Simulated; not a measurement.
# CaS (Oldhamite, Fm-3m): phonons and vibrational spectra, part 3 of 3

Wanted: phonon frequencies of CaS (Oldhamite, Fm-3m) and what follows from them.

DFT PBE, scalar-relativistic, plane waves, PAW; PAW set soft_1.

So far, highest frequency on the path or at a solved wavevector (cm⁻¹): step 5 (the dispersion) 336. The relaxed cell has a = 5.712 Å (conventional setting).

The database entry behind the starting cell differs from later determinations by our own check (0.1 to 0.3 % short, probably kX units), so it need not match the best structure at ambient conditions.

## (6) Finite displacements in a supercell

Finite displacements in a 2×2×2 supercell give force constants from forces alone. They are exact at the wavevectors that the supercell holds, where they check the linear-response result.

File input.yaml:

```yaml
crystal:
  lattice:
    - [0.0, 2.8559400276, 2.8559400276]
    - [2.8559400276, 0.0, 2.8559400276]
    - [2.8559400276, 2.8559400276, 0.0]
  atoms:
    - { symbol: Ca, position: [0.0, 0.0, 0.0] }
    - { symbol: S, position: [0.5, 0.5, 0.5] }
kpoints:
  mp_grid: { grid: [8, 8, 8] }
hamiltonian:
  xc: pbe
  pseudopotentials: { kind: paw, paw: { folder: soft_1 } }
scf:
  occupations: { method: fixed }
output:
  eigenvalues: true
phonons:
  method: fd
  supercell: [2, 2, 2]
  temperatures: { t_max: 1000, t_step: 50 }
  qpath:
    path:
      - [[0.0, 0.0, 0.0], [0.5, 0.0, 0.5], [0.625, 0.25, 0.625]]
      - [[0.375, 0.375, 0.75], [0.0, 0.0, 0.0], [0.5, 0.5, 0.5], [0.5, 0.25, 0.75], [0.5, 0.0, 0.5]]
    npoints: 10
  non_analytic_term:
    high_frequency_dielectric_tensor: [[4.9868, 0.0, 0.0], [0.0, 4.9868, 0.0], [0.0, 0.0, 4.9868]]
    born_effective_charges:
      - { species: Ca, tensor: [[2.365, 0.0, 0.0], [0.0, 2.365, 0.0], [0.0, 0.0, 2.365]] }
      - { species: S, tensor: [[-2.365, 0.0, 0.0], [0.0, -2.365, 0.0], [0.0, 0.0, -2.365]] }
    source: "zone-centre run at this cell"
```

Started as:

```
dft run input.yaml --threads 4 --pin off --max-ram 10240MiB --backend cpu --events-out ev --progress --plain --runs-dir out
```

Numbers of over 12 decimals in the logs are rounded to 6 here.

What it wrote:

```text
[...]
Crystal: 16 atoms, lattice volume = 372.707 Å³
Basis set: ecut = 420 eV, 7391 PW (Γ), exchange–correlation on 108×108×108 points (8 copies of the dense FFT grid, shifted against one another)
Bands: 80, of which v1, the nominal top of the filled ones, is band 64 counted from 1 (63 counted from 0)
Symmetry: 384 space group operations
k-points: 8 of 64
[...]
SCF iter   1: F=—  HF=-21786.112955 eV  |F-HF|=—  |Δ(HF+E_count)|=         —  Δρ=3.18e-8  dr2=4.76e-12  ethr=1.00e-12  ⟨swp⟩=3.0  Hψ=1611  notcnv=0  defer=10
[...]
SCF iter   2: F=-21786.112955 eV  HF=-21786.112955 eV  |F-HF|=7.28e-12  |Δ(HF+E_count)|=    0.00e0  Δρ=1.24e-8  dr2=8.42e-13  ethr=1.00e-12  ⟨swp⟩=5.9  Hψ=1853  notcnv=0
SCF 1 converged in 2 iterations: F = -21786.112955 eV  dr2 = 8.42e-13
[...]
Symmetry: 8 space group operations
k-points: 13 of 64 (time reversal used)
[...]
SCF iter   7: F=-21786.112940 eV  HF=-21786.112940 eV  |F-HF|=0.00e0  |Δ(HF+E_count)|=  1.09e-11  Δρ=1.97e-8  dr2=1.77e-12  ethr=1.00e-12  ⟨swp⟩=6.0  Hψ=4290  notcnv=0
SCF 2 converged in 7 iterations: F = -21786.112940 eV  dr2 = 1.77e-12
[...]
SCF iter   7: F=-21786.112940 eV  HF=-21786.112940 eV  |F-HF|=3.64e-12  |Δ(HF+E_count)|=  3.64e-12  Δρ=1.55e-8  dr2=9.63e-13  ethr=1.00e-12  ⟨swp⟩=6.0  Hψ=4238  notcnv=0
SCF 3 converged in 7 iterations: F = -21786.112940 eV  dr2 = 9.63e-13
[...]
SCF converged after 2 iterations
Free energy (F): -21786.112955 eV
[...]
Internal energy: -21786.112955 eV  (E = F + TS)
E sigma→0 (E₀):  -21786.112955 eV
Fermi energy:    5.892362 eV
[...]
--- Band table (eV; the first three rows and the last of 8) ---
  k-point 0: bands = [... 60 lower, 5.0924, 5.8924, 5.8924, 5.8924, 8.2730, 8.2730, 8.2730, 9.9906, ... 12 higher]
  k-point 1: bands = [... 60 lower, 5.0388, 5.2392, 5.6724, 5.6724, 8.7225, 8.7225, 8.7225, 10.0422, ... 12 higher]
  k-point 2: bands = [... 60 lower, 5.2378, 5.2378, 5.2378, 5.2378, 9.7099, 9.7099, 9.7099, 9.7099, ... 12 higher]
  k-point 7: bands = [... 60 lower, 5.0593, 5.0593, 5.0593, 5.0593, 9.7010, 9.7010, 9.7010, 9.7010, ... 12 higher]
--- Phonons: 2 displaced members + reference (amplitude 0.0025 Å, Σ member SCF iterations 14) ---
  symmetry images taken by strict's conditions (phonons.symmetry_images: auto; settled by no image being taken that strict refuses)
  ASR residual: 1.754e-4 → 0.000e0 eV/Å²; symmetrization residual: 6.896e-5 eV/Å²
  largest component of a force at the reference: 1.4e-28 eV/Å
  ASR residual per site (eV/Å²): 5.60e-5 1.75e-4
  Γ frequencies (cm⁻¹): 0.00 0.00 0.00 214.74 214.74 214.74
[...]
```

Elapsed: 18 s, on 4 threads of Arm Neoverse V1, shared host; peak memory 1 GiB; 65 s of CPU time.

Numbers from this step:

| Quantity | Value |
| --- | --- |
| atoms in the supercell | 16 |
| sum-rule residual before enforcement | 1.75e-4 eV/Å² |

Interpolated from a 2×2×2 supercell, rough between the solved points, with the LO-TO term (at Γ the limit along the path; where Γ stands inside the path, tables give the limit on arrival). Phonon branches along the path, in cm⁻¹:

```
    point  branch 1  branch 2  branch 3  branch 4  branch 5  branch 6
        Γ         0         0         0       215       215       336
        X       120       120       179       223       223       243
        U       128       170       181       211       229       241
jump to K       128       170       181       211       229       241
        Γ         0         0         0       215       215       336
        L       154       154       189       189       260       269
        W       158       158       178       201       237       237
        X       120       120       179       223       223       243
```

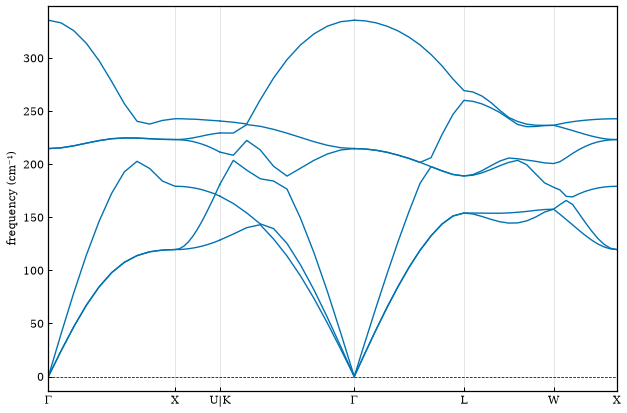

Phonon branches along the path.

The phonon density of states has structure finer than the step of the table below, so its rows give means over 20 cm⁻¹, whole bins alone (the curve runs from 2.5 to 338 cm⁻¹). Peaks (cm⁻¹: height): 142.5: 0.0533, 187.5: 0.0570, 222.5: 0.0650, 232.5: 0.0597.

Tetrahedra on a 20×20×20 mesh, mean over bins of 5 cm-1. Interpolated from a 2×2×2 supercell, rough between the solved points. Phonon density of states against wavenumber; means over each step:

```
wavenumber (cm⁻¹)  phonon density of states (1/cm⁻¹/cell)
               20                                  1.7e-4
               40                                  7.7e-4
               60                                 0.00192
               80                                 0.00404
              100                                 0.00843
              120                                  0.0242
              140                                  0.0416
              160                                  0.0252
              180                                  0.0280
              200                                  0.0391
              220                                  0.0555
              240                                  0.0406
              260                                  0.0115
              280                                 0.00846
              300                                 0.00620
              320                                 0.00385
```

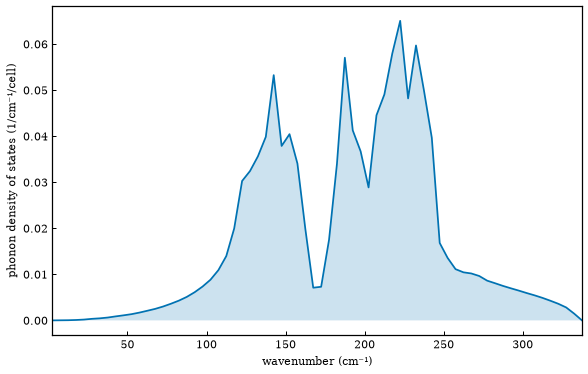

Phonon density of states, plotted against wavenumber.

At Γ the two methods differ by at most 0.0 cm⁻¹.

## (7) What came out

```
space group after relaxation (within 0.01 Å)            : Fm-3m
volume per atom                                         : 23.3 Å³
gap on the k-mesh                                       : 2.38 eV
highest optical mode at the zone centre (no LO-TO term) : 215 cm⁻¹
top of the zone-centre spectrum with the field          : 336 cm⁻¹
lowest optical zone-centre mode                         : 215 cm⁻¹
mean high-frequency dielectric constant                 : 4.99
mean static dielectric constant                         : 12.2
largest Born charge (third of the trace)                : 2.37 e
lowest mode on the q mesh (acoustic modes at Γ apart)   : 88.9 cm⁻¹
highest frequency on the path or at a solved wavevector : 336 cm⁻¹
zero-point energy per atom                              : 35.7 meV
heat capacity at 300 K                                  : 23.1 J/(mol atoms K)
vibrational entropy at 300 K                            : 29.1 J/(mol atoms K)
Debye temperature (second moment)                       : 370 K
imaginary modes on the 4×4×4 q mesh                     : none
```

What this shows: The structure is a minimum as far as tested: no mode is imaginary at the 8 irreducible wavevectors of the 4×4×4 mesh, and the softest away from the acoustic zeros lies at 89 cm⁻¹. Without the field, the optical modes at Γ form one degenerate level at 215 cm⁻¹. With the macroscopic field of the longitudinal modes the top of the zone-centre spectrum lies at 336 cm⁻¹, against 215 cm⁻¹ without it. Lattice motion raises the mean dielectric constant from 4.987 to 12.18. The strongest infrared line is at 215 cm⁻¹. Finite displacements and linear response differ by 0.0 cm⁻¹ in the highest zone-centre mode. These are harmonic frequencies at zero temperature: anharmonic shifts, linewidths and thermal expansion are left out.

[Logs are printed without paths, hosts, clocks, repeated set-up lines and the standing remarks that a program may print on its own settings, such as how far it seeks lower states.]

[Hosts, paths, dates, database ids (printed as entryN), source tags and the programs' standing remarks are cut or masked in the printed files.]
